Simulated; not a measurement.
## Geometry relaxation of Ta

The run: geometry relaxation of Ta (slab, 3 atoms in the cell). Method and program: DFT LDA, scalar-relativistic, plane waves, PAW, PAW set soft_1, no spin polarisation.

The structure derives from an entry of the Crystallography Open Database. The input holds or restrains some coordinates. Forces given for the steps count only the free coordinates. Figures and captions count atoms from 1; the log counts them from 0 in places.

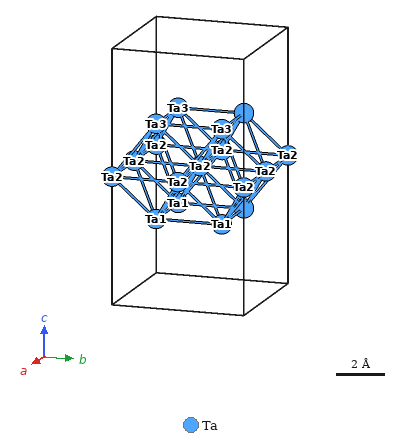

*The input geometry (ball-and-stick view of the 2 × 2 repeat of the cell, with the vacuum cut short, seen slightly off an axis; atoms are numbered from 1 in the order of the input). An atom can appear more than once, as a periodic image.*

Near neighbours in the periodic cell (some may lie outside the picture): Ta has 8 Ta at 2.93 Å; Ta has 12 Ta at 2.93 Å.

## The input
```yaml
crystal:
  lattice:
    - [2.9274048676, 0.0, 0.0]
    - [0.0, 2.9274048676, 0.0]
    - [0.0, 0.0, 18.1399756663]
  atoms:
    - { symbol: Ta, position: [0.5, 0.5, 0.385888059] }
    - { symbol: Ta, position: [0.0, 0.0, 0.5] }
    - { symbol: Ta, position: [0.5, 0.5, 0.614111941] }
basis:
  ecutwfc: 420
kpoints:
  mp_grid: { grid: [10, 10, 1] }
hamiltonian:
  xc: lda
  pseudopotentials: { kind: paw, paw: { folder: soft_1 } }
scf:
  occupations: { method: gaussian, width: 0.1 }
output:
  forces: true
  eigenvalues: true
relax:
  adjacent_minimum: "off"
  f_tol: 0.03
  max_steps: 50
  constraints: [{ sites: [0] }]
efield:
  axis: 3
  dipole_correction: true
  ramp_width: 0.04
```

Hardware: 4 threads of Arm Neoverse N1, 98 GiB of memory available, shared host.

Launched with:
```bash
dft run input.yaml --threads 4 --pin off --max-ram 12288MiB --backend cpu --events-out ev --progress --plain --runs-dir out
```

## What the program printed
```
Warning: [file] the record states the generating functional pbe (its physics header spells it `PBE`), which answers neither for hamiltonian.xc's functional nor for the lda family's — results may be inconsistent (PPs are generated against a specific XC)
Engine: dft, aarch64-unknown-linux-gnu
Pseudopotentials: kind: paw
Pseudopotential: Ta, paw, valence charge 13, recommended cutoff 420 eV (normal), [file]
Functional definition: SPW92
  exchange = slater_x
  correlation = pw_c
Crystal: 3 atoms, lattice volume = 155.454 Å³
Basis set: ecut = 420 eV, 2993 PW (Γ)
Bands: 24, of which v1, the nominal top of the filled ones, is band 20 counted from 1 (19 counted from 0)
Symmetry: 8 space group operations
k-points: 21 of 100
Non-local potential: Ta, projectors of the file, l = 0: 3, l = 1: 2, l = 2: 2, l = 3: 1
PAW form: soft (Blöchl's): semilocal exchange-correlation on the pseudo side does not see the compensation charge
PAW frozen core: Ta, regenerated for the run's functional, and the local potential with it (the file was generated under x = pbe(κ = 0.804, μ = 0.2195149727645171), c = pbe(β = 0.06672455060314922))
PAW one-centre angular grid: Ta, 590 points (default); XC on 64 Gauss nodes
Initial density: superposition of atomic densities (neutral atoms: chi_scale 0, normalization atom)
Initial wavefunctions: pseudopotential atomic-orbital guess
Functional: x = slater, c = lda
SCF iter   1: F=—  HF=-29048.935709 eV  |F-HF|=—  |Δ(HF+E_count)|=         —  Δρ=4.36e-2  dr2=2.72e1  ethr=3.10e-3  p=0.000 e·Å  D=1.58e-15 V/Å  ΔV_dip=-0.00 eV  dr2_dipole=2.53e-8  V_vac-E_F(+/−)=7.14/7.14 eV  ⟨swp⟩=7.9  Hψ=2693  notcnv=0
efield: sawtooth ramp at fractional position 0.9800 (placed from the atoms, in the widest stretch of the axis that holds none; the zero of the levels goes with the place), width 0.0400; the density the first Hamiltonian is built on has a dipole p = 0.000 e·Å; the dipole correction subtracts the counter field D = 1.58e-15 V/Å, which shifts the + side's vacuum level by -0.00 eV against the − side's; the planar-averaged density in the ramp window peaks in size at 3.9e-6 e/Å³
preconditioner: auto → LDOS  [metal: Δε(μ)=0.001 eV  Ē_g=4.042 eV  σ=0.100 eV  W_gap=0.00  n_scr=16 (ndim 8)  ℏωp=11.5 eV  f_vac=0.527  D(μ)=5.12/eV (n_scr^D=42)  β→1.0]
SCF iter   2: F=—  HF=-29046.678954 eV  |F-HF|=—  |Δ(HF+E_count)|=    2.26e0  Δρ=2.57e-2  dr2=3.41e0  ethr=3.10e-3  p=0.000 e·Å  D=1.44e-5 V/Å  ΔV_dip=-0.00 eV  dr2_dipole=1.36e-10  V_vac-E_F(+/−)=4.35/4.35 eV  ⟨swp⟩=3.8  Hψ=1297  notcnv=0  defer=5
SCF iter   3: F=—  HF=-29046.302773 eV  |F-HF|=—  |Δ(HF+E_count)|=   3.76e-1  Δρ=5.73e-3  dr2=1.47e-1  ethr=3.10e-3  p=0.000 e·Å  D=1.92e-6 V/Å  ΔV_dip=-0.00 eV  dr2_dipole=5.78e-9  V_vac-E_F(+/−)=5.12/5.12 eV  ⟨swp⟩=3.0  Hψ=1084  notcnv=0  defer=5
SCF iter   4: F=—  HF=-29046.273311 eV  |F-HF|=—  |Δ(HF+E_count)|=   2.95e-2  Δρ=1.76e-3  dr2=7.36e-3  ethr=3.76e-4  p=-0.000 e·Å  D=-2.19e-6 V/Å  ΔV_dip=0.00 eV  dr2_dipole=3.17e-10  V_vac-E_F(+/−)=4.94/4.94 eV  ⟨swp⟩=2.6  Hψ=973  notcnv=0  defer=4
SCF iter   5: F=—  HF=-29046.273113 eV  |F-HF|=—  |Δ(HF+E_count)|=   1.98e-4  Δρ=6.67e-4  dr2=9.99e-4  ethr=1.89e-5  p=0.000 e·Å  D=4.08e-7 V/Å  ΔV_dip=-0.00 eV  dr2_dipole=1.01e-11  V_vac-E_F(+/−)=4.88/4.88 eV  ⟨swp⟩=2.6  Hψ=841  notcnv=0  defer=4
SCF iter   6: F=—  HF=-29046.272976 eV  |F-HF|=—  |Δ(HF+E_count)|=   1.37e-4  Δρ=1.18e-4  dr2=4.46e-5  ethr=2.56e-6  p=-0.000 e·Å  D=-3.42e-7 V/Å  ΔV_dip=0.00 eV  dr2_dipole=3.23e-11  V_vac-E_F(+/−)=4.86/4.86 eV  ⟨swp⟩=2.5  Hψ=793  notcnv=0  defer=4
SCF iter   7: F=-29046.272979 eV  HF=-29046.272979 eV  |F-HF|=9.77e-9  |Δ(HF+E_count)|=   2.21e-6  Δρ=2.59e-5  dr2=1.53e-6  ethr=5.77e-8  p=0.000 e·Å  D=1.75e-7 V/Å  ΔV_dip=-0.00 eV  dr2_dipole=3.89e-13  V_vac-E_F(+/−)=4.85/4.85 eV  ⟨swp⟩=10.5  Hψ=2709  notcnv=0
SCF 1 converged in 7 iterations: F = -29046.272979 eV  dr2 = 1.53e-6
  greatest PAW one-centre occupation: 0.999 electrons in one spin orbital (limit 2), on the Ta atom at site 1 (counted from 0), in its partial waves of l = 0
relax step   1: F+E_penalty+E_count = -29046.27297867 eV  Δ(F+E_penalty+E_count) = +0.000e0 eV  max|allowed force component| = 6.193e-2 eV/Å  Δτ_max = 0.0000 Å  (7 SCF iters, dr2 threshold 2.25e-5 eV, accepted)
Initial density: handed on by an earlier stage of this run
Initial wavefunctions: those handed on with the density
iter 1 solved again at ethr=3.79e-4 eV; its pass at ethr=3.10e-3 eV (dr2=1.48e-1 eV) is discarded
SCF iter   1: F=—  HF=-29046.279271 eV  |F-HF|=—  |Δ(HF+E_count)|=         —  Δρ=3.38e-3  dr2=1.34e-1  ethr=3.79e-4  p=-0.000 e·Å  D=-1.95e-8 V/Å  ΔV_dip=0.00 eV  dr2_dipole=2.95e-2  V_vac-E_F(+/−)=4.84/4.84 eV  ⟨swp⟩=1.1  Hψ=1805  notcnv=0  defer=4
efield: sawtooth ramp at fractional position 0.9800 (handed on by an earlier solve), width 0.0400; the density the first Hamiltonian is built on has a dipole p = -0.000 e·Å; the dipole correction subtracts the counter field D = -1.95e-8 V/Å, which shifts the + side's vacuum level by +0.00 eV against the − side's; the planar-averaged density in the ramp window peaks in size at 5.4e-6 e/Å³
preconditioner: auto → LDOS  [metal: Δε(μ)=0.031 eV  Ē_g=3.467 eV  σ=0.100 eV  W_gap=0.17  n_scr=16 (ndim 8)  ℏωp=11.5 eV  f_vac=0.534  D(μ)=4.84/eV (n_scr^D=32)  β→1.0]
SCF iter   2: F=—  HF=-29046.272202 eV  |F-HF|=—  |Δ(HF+E_count)|=   7.07e-3  Δρ=1.21e-3  dr2=1.16e-2  ethr=3.44e-4  p=0.000 e·Å  D=4.41e-6 V/Å  ΔV_dip=-0.00 eV  dr2_dipole=3.62e-3  V_vac-E_F(+/−)=4.80/4.80 eV  ⟨swp⟩=1.7  Hψ=538  notcnv=0  defer=4
SCF iter   3: F=—  HF=-29046.271505 eV  |F-HF|=—  |Δ(HF+E_count)|=   6.97e-4  Δρ=6.19e-4  dr2=2.92e-3  ethr=2.98e-5  p=-0.000 e·Å  D=-7.58e-5 V/Å  ΔV_dip=0.00 eV  dr2_dipole=2.36e-4  V_vac-E_F(+/−)=4.83/4.83 eV  ⟨swp⟩=2.5  Hψ=862  notcnv=0  defer=4
SCF iter   4: F=—  HF=-29046.271155 eV  |F-HF|=—  |Δ(HF+E_count)|=   3.50e-4  Δρ=1.30e-4  dr2=5.68e-5  ethr=7.49e-6  p=0.000 e·Å  D=1.77e-4 V/Å  ΔV_dip=-0.00 eV  dr2_dipole=6.57e-6  V_vac-E_F(+/−)=4.82/4.82 eV  ⟨swp⟩=2.4  Hψ=788  notcnv=0  defer=4
SCF iter   5: F=—  HF=-29046.271151 eV  |F-HF|=—  |Δ(HF+E_count)|=   4.40e-6  Δρ=3.90e-5  dr2=3.75e-6  ethr=1.46e-7  p=0.000 e·Å  D=1.15e-4 V/Å  ΔV_dip=-0.00 eV  dr2_dipole=9.97e-7  V_vac-E_F(+/−)=4.82/4.82 eV  ⟨swp⟩=2.7  Hψ=902  notcnv=0  defer=4
SCF iter   6: F=—  HF=-29046.271151 eV  |F-HF|=—  |Δ(HF+E_count)|=   8.33e-7  Δρ=1.37e-5  dr2=2.87e-7  ethr=9.63e-9  p=0.000 e·Å  D=1.23e-4 V/Å  ΔV_dip=-0.00 eV  dr2_dipole=2.43e-8  V_vac-E_F(+/−)=4.82/4.82 eV  ⟨swp⟩=2.5  Hψ=799  notcnv=0  defer=4
SCF iter   7: F=-29046.271152 eV  HF=-29046.271152 eV  |F-HF|=6.98e-9  |Δ(HF+E_count)|=   1.60e-7  Δρ=4.46e-6  dr2=2.92e-8  ethr=2.56e-10  p=0.000 e·Å  D=1.01e-4 V/Å  ΔV_dip=-0.00 eV  dr2_dipole=1.73e-10  V_vac-E_F(+/−)=4.82/4.82 eV  ⟨swp⟩=9.1  Hψ=2430  notcnv=0
SCF 2 converged in 7 iterations: F = -29046.271152 eV  dr2 = 2.92e-8
relax step   2: F+E_penalty+E_count = -29046.27115152 eV  Δ(F+E_penalty+E_count) = +1.827e-3 eV  max|allowed force component| = 1.337e-1 eV/Å  Δτ_max = 0.0542 Å  (7 SCF iters, rejected (line search))
SCF iter   1: F=—  HF=-29046.277193 eV  |F-HF|=—  |Δ(HF+E_count)|=         —  Δρ=2.31e-3  dr2=6.01e-2  ethr=1.56e-3  p=0.000 e·Å  D=1.01e-4 V/Å  ΔV_dip=-0.00 eV  dr2_dipole=1.22e-2  V_vac-E_F(+/−)=4.83/4.83 eV  ⟨swp⟩=2.8  Hψ=989  notcnv=0  defer=4
efield: sawtooth ramp at fractional position 0.9800 (handed on by an earlier solve), width 0.0400; the density the first Hamiltonian is built on has a dipole p = 0.000 e·Å; the dipole correction subtracts the counter field D = 1.01e-4 V/Å, which shifts the + side's vacuum level by -0.00 eV against the − side's; the planar-averaged density in the ramp window peaks in size at 5.7e-6 e/Å³
preconditioner: auto → LDOS  [metal: Δε(μ)=0.054 eV  Ē_g=3.432 eV  σ=0.100 eV  W_gap=0.29  n_scr=16 (ndim 8)  ℏωp=11.5 eV  f_vac=0.532  D(μ)=4.45/eV (n_scr^D=32)  β→1.0]
SCF iter   2: F=—  HF=-29046.274035 eV  |F-HF|=—  |Δ(HF+E_count)|=   3.16e-3  Δρ=7.99e-4  dr2=4.81e-3  ethr=1.54e-4  p=0.000 e·Å  D=5.72e-4 V/Å  ΔV_dip=-0.01 eV  dr2_dipole=1.53e-3  V_vac-E_F(+/−)=4.84/4.85 eV  ⟨swp⟩=1.1  Hψ=675  notcnv=0  defer=4
SCF iter   3: F=—  HF=-29046.273689 eV  |F-HF|=—  |Δ(HF+E_count)|=   3.46e-4  Δρ=4.14e-4  dr2=1.30e-3  ethr=1.23e-5  p=0.000 e·Å  D=2.29e-4 V/Å  ΔV_dip=-0.00 eV  dr2_dipole=1.44e-4  V_vac-E_F(+/−)=4.83/4.84 eV  ⟨swp⟩=3.0  Hψ=996  notcnv=0  defer=4
SCF iter   4: F=—  HF=-29046.273529 eV  |F-HF|=—  |Δ(HF+E_count)|=   1.61e-4  Δρ=7.72e-5  dr2=2.15e-5  ethr=3.33e-6  p=-0.000 e·Å  D=-2.88e-5 V/Å  ΔV_dip=0.00 eV  dr2_dipole=2.68e-6  V_vac-E_F(+/−)=4.84/4.84 eV  ⟨swp⟩=2.4  Hψ=768  notcnv=0  defer=4
SCF iter   5: F=—  HF=-29046.273531 eV  |F-HF|=—  |Δ(HF+E_count)|=   2.29e-6  Δρ=2.47e-5  dr2=1.35e-6  ethr=5.51e-8  p=-0.000 e·Å  D=-3.72e-6 V/Å  ΔV_dip=0.00 eV  dr2_dipole=3.82e-7  V_vac-E_F(+/−)=4.84/4.84 eV  ⟨swp⟩=2.7  Hψ=875  notcnv=0  defer=4
SCF iter   6: F=—  HF=-29046.273531 eV  |F-HF|=—  |Δ(HF+E_count)|=   3.66e-7  Δρ=9.28e-6  dr2=1.28e-7  ethr=2.56e-10  p=-0.000 e·Å  D=-6.71e-6 V/Å  ΔV_dip=0.00 eV  dr2_dipole=3.86e-9  V_vac-E_F(+/−)=4.84/4.84 eV  ⟨swp⟩=10.0  Hψ=2834  notcnv=0
SCF iter   7: F=-29046.273532 eV  HF=-29046.273532 eV  |F-HF|=1.49e-9  |Δ(HF+E_count)|=   5.24e-8  Δρ=2.92e-6  dr2=1.49e-8  ethr=2.56e-10  p=0.000 e·Å  D=8.16e-6 V/Å  ΔV_dip=-0.00 eV  dr2_dipole=2.46e-10  V_vac-E_F(+/−)=4.84/4.84 eV  ⟨swp⟩=5.0  Hψ=1902  notcnv=0
SCF 3 converged in 7 iterations: F = -29046.273532 eV  dr2 = 1.49e-8
relax step   3: F+E_penalty+E_count = -29046.27353152 eV  Δ(F+E_penalty+E_count) = -5.528e-4 eV  max|allowed force component| = 6.974e-4 eV/Å  Δτ_max = 0.0177 Å  (7 SCF iters, accepted)
```

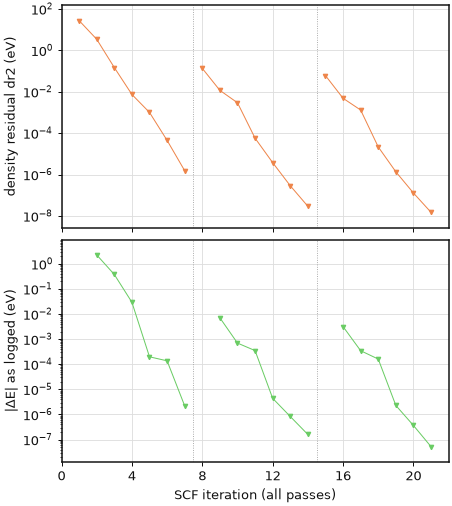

*Convergence of the self-consistent field: density residual dr2 and size of the energy change against the SCF iteration. The dotted lines part the SCF passes of the relaxation: geometry steps, rejected trials and re-solves on a re-selected basis.*

The passes take 7, 7 and 7 iterations.

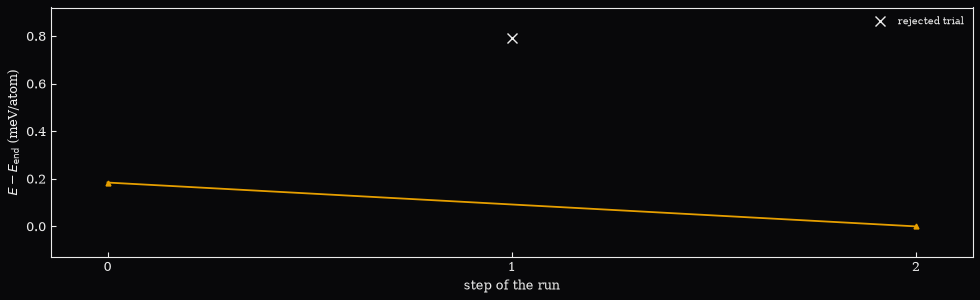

*Progress of the restrained relaxation, step by step (the first geometry is step 0 here and step 1 in the log).*

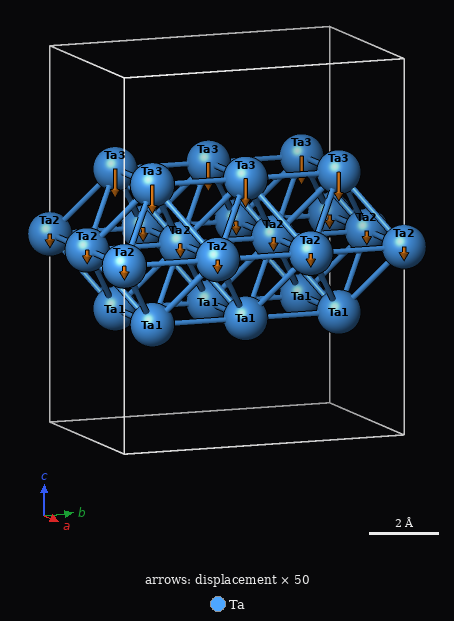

*The starting structure with the displacements as orange arrows, magnified 50 times (ball-and-stick view of the 2 × 3 repeat of the cell, with the vacuum cut short, seen slightly off an axis).*

The atom that moves furthest is Ta3 (0.018 Å). The cell stays as it was. Among the contacts that change: Ta1–Ta2 2.927 → 2.921 Å. The energy falls by 0.2 meV per atom in 2 geometry steps. Largest force component: 0.062 eV/Å at the start, 0.0007 eV/Å at the end. The line search rejected the trial step at point 1 (counted from 0) and went back. (Atoms are counted from 1 in the order of the input.)

```
SCF converged after 7 iterations
Free energy (F): -29046.273532 eV
Harris-Foulkes:  -29046.273532 eV  (|F-HF|=1.49e-9)
Internal energy: -29046.249960 eV  (E = F + TS)
E sigma→0 (E₀):  -29046.261746 eV
Entropy (-TS):   -0.023572 eV (-7.857 meV/atom)
Fermi energy:    3.573708 eV
Dipole field:    D = 0.000032 V/Å  (p = 0.000028 e·Å, saw-weighted, corrected)
Work function:   Φ+ = 4.8370 eV   Φ− = 4.8376 eV
Levels:          The Fermi level and band energies are counted from a zero that moves with the ramp; work functions are not
--- Per-component energies (eV) ---
  E_band       = -920.691235
  E_kinetic    = 1174.534539
  E_local      = -23377.643843  (includes V_loc(G=0)·N_el)
  E_nonlocal   = -17.988890
  E_hartree    = 11158.912609
  E_xc         = -950.327253
  E_vxc        = -695.507953  (∫ρ·V_xc dr)
  E_paw        = -24172.407390  (= ΣΔE_a)
  E_vpaw       = -321.903027  (= ΣTr[D̂ρ^β])
  E_aug_tail   = 0.000292  (compensation charges beyond the density's cutoff)
  E_efield     = 0.000000  (sawtooth field / dipole correction)
  E_vefield    = 0.000011  (∫n·V_field dr)
  E_ewald      = 7137.892985
  E_core_change = 0.776991  (= ΣΔE_core)
  E_smearing   = -0.023572  (= −TS)
  E_closure    = -0.000000  (closes the sum)
  Σ components = -29046.273532   (vs F -29046.273532, Δ=0.00e0)
--- Forces (eV/Å), atoms counted from 1 ---
  atom   1  Ta     0.00000000     0.00000000     0.00066760
  atom   2  Ta    -0.00000000     0.00000000    -0.00069735
  atom   3  Ta    -0.00000000     0.00000000     0.00014606
  max |Σ_I F_I| component: 1.16e-4 eV/Å
--- Band table (eV; the first three rows and the last of 21) ---
  k-point 0: bands = ["-64.3705", "-64.3570", "-64.1388", "-31.2109", "-30.9276", "-30.5849", "-30.5849", "-30.4733", "-30.4733", "-30.3568", "-30.2500", "-30.2500", "-4.0301", "-1.8864", "-1.0760", "0.1181", "1.4330", "2.9395", "3.1531", "3.1897", "4.3091", "4.3091", "5.4907", "5.8067"]
  k-point 1: bands = ["-64.3657", "-64.3534", "-64.1363", "-31.1929", "-30.9477", "-30.6296", "-30.5724", "-30.5724", "-30.4678", "-30.3268", "-30.3087", "-30.2517", "-3.7649", "-1.6576", "-0.8366", "0.3121", "1.5718", "2.9704", "3.1151", "3.2082", "4.3159", "4.3619", "5.0065", "5.4209"]
  k-point 2: bands = ["-64.3531", "-64.3440", "-64.1300", "-31.1519", "-31.0226", "-30.7530", "-30.7433", "-30.5375", "-30.4533", "-30.4375", "-30.3181", "-30.2579", "-3.0455", "-1.1434", "-0.3160", "0.9062", "2.0158", "2.7292", "2.9692", "3.6086", "4.0605", "4.4590", "4.5733", "5.2189"]
  k-point 20: bands = ["-64.2826", "-64.2824", "-64.0760", "-31.2483", "-31.2483", "-31.0413", "-31.0413", "-30.7878", "-30.7773", "-30.7317", "-30.7317", "-30.5165", "-0.7156", "-0.4383", "0.4605", "0.4605", "0.6566", "2.6195", "2.6195", "5.3142", "6.0111", "6.0111", "7.2495", "7.4978"]
--- Relaxed structure (3 steps of the walk, 2 accepted, 0 SCFs on fresh bases) ---
  F+E_penalty+E_count = -29046.27353152 eV   max|allowed force component| = 6.974e-4 eV/Å
  atoms:
    - { symbol: Ta, position: [0.5000000000000001, 0.5000000000000001, 0.385888059] }
    - { symbol: Ta, position: [0.0, 0.0, 0.49951760662729905] }
    - { symbol: Ta, position: [0.5000000000000001, 0.5000000000000001, 0.6131387489518912] }
```

## Trajectory as extended XYZ (Å, eV, eV/Å), 3 frames, from step=1 to step=3
```
3
Lattice="2.9274 0.0000 0.0000 0.0000 2.9274 0.0000 0.0000 0.0000 18.1400" Properties=species:S:1:pos:R:3:forces:R:3 step=1 energy=-29046.27298
Ta    1.4637    1.4637    7.0000    0.0000   0.0000   0.0619
Ta    0.0000    0.0000    9.0700    0.0000   0.0000   0.0000
Ta    1.4637    1.4637   11.1400    0.0000   0.0000  -0.0619
3
Lattice="2.9274 0.0000 0.0000 0.0000 2.9274 0.0000 0.0000 0.0000 18.1400" Properties=species:S:1:pos:R:3:forces:R:3 step=2 energy=-29046.27115 accepted=F
Ta    1.4637    1.4637    7.0000    0.0000   0.0000  -0.1275
Ta    0.0000    0.0000    9.0435    0.0000   0.0000  -0.0059
Ta    1.4637    1.4637   11.0858    0.0000   0.0000   0.1337
3
Lattice="2.9274 0.0000 0.0000 0.0000 2.9274 0.0000 0.0000 0.0000 18.1400" Properties=species:S:1:pos:R:3:forces:R:3 step=3 energy=-29046.27353
Ta    1.4637    1.4637    7.0000    0.0000   0.0000   0.0007
Ta    0.0000    0.0000    9.0612    0.0000   0.0000  -0.0007
Ta    1.4637    1.4637   11.1223    0.0000   0.0000   0.0001
```

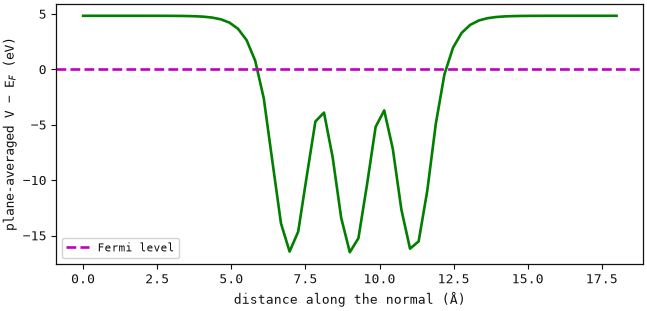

*Plane average of the electrostatic potential energy of an electron across the cell, from the Fermi level.*

The vacuum level lies 4.84 eV above the Fermi level.

## Key numbers

```tsv
quantity	value
outcome	converged under the restraints of the input
electrons treated	39
free energy	−29046.2735 eV
work function, top face	4.84 eV
work function, bottom face	4.84 eV
Fermi energy	3.574 eV
gap on the k-point mesh	none (metallic)
final volume	155.45 Å³
work function (upper face)	4.84 eV
largest force (length of the vector) at the end, held atoms and coordinates included	0.001 eV/Å
wall time	11 s (CPU time 41 s)
peak memory	0.4 GiB
```

## Notes

Warnings of the run: the PAW datasets were made with another functional. Spin–orbit coupling is left out, which matters for Ta.
